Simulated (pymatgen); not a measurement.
# Two forms of NaAsF₆ told apart by their powder lines

NaAsF₆ is shown here in two structures: trigonal R3̄ with a = 5.097 Å and c = 14.122 Å, and cubic Fm3̄m with a = 7.966 Å; both cells were computed by DFT. Both are simulations from the crystal structure: Cu Kα radiation (1.5418 Å), from 0° to 50°, kinematic theory, the atoms at rest. Lines under 2 % of the strongest are left out.

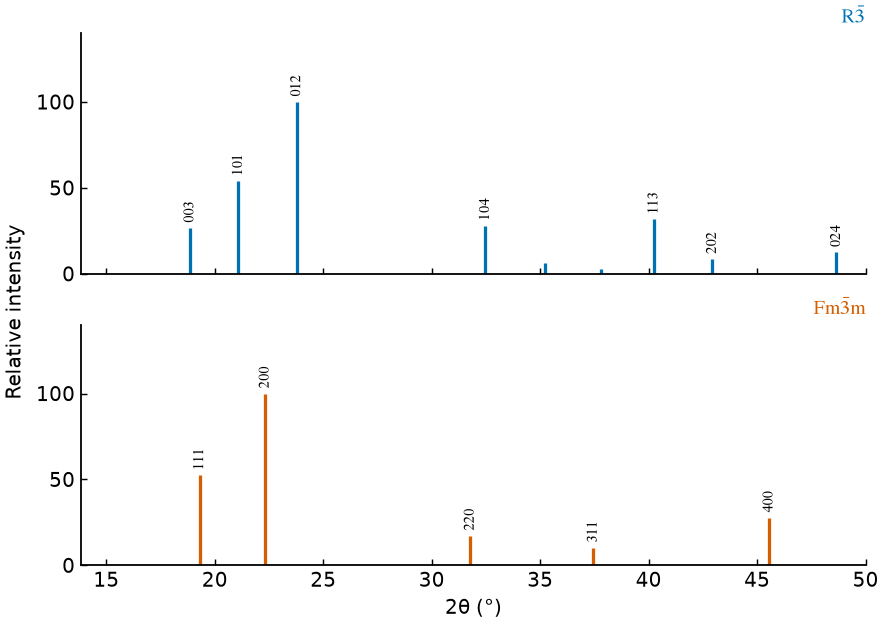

A line at 23.77° (100 %) points to R3̄: Fm3̄m has none within 0.6° of it. A line at 22.32° (100 %) points to Fm3̄m: R3̄ has none within 0.6° of it. The R3̄ form takes 13.2 Å³ an atom, the Fm3̄m form 15.8 Å³. The simulation doesn't tell which of the two is stable.

Measured cost of the runs behind these results (pymatgen, X-ray powder pattern, NaAsF6): 2 runs, 1.2 to 1.5 s each, on 1 thread of Arm Neoverse V2, shared host.
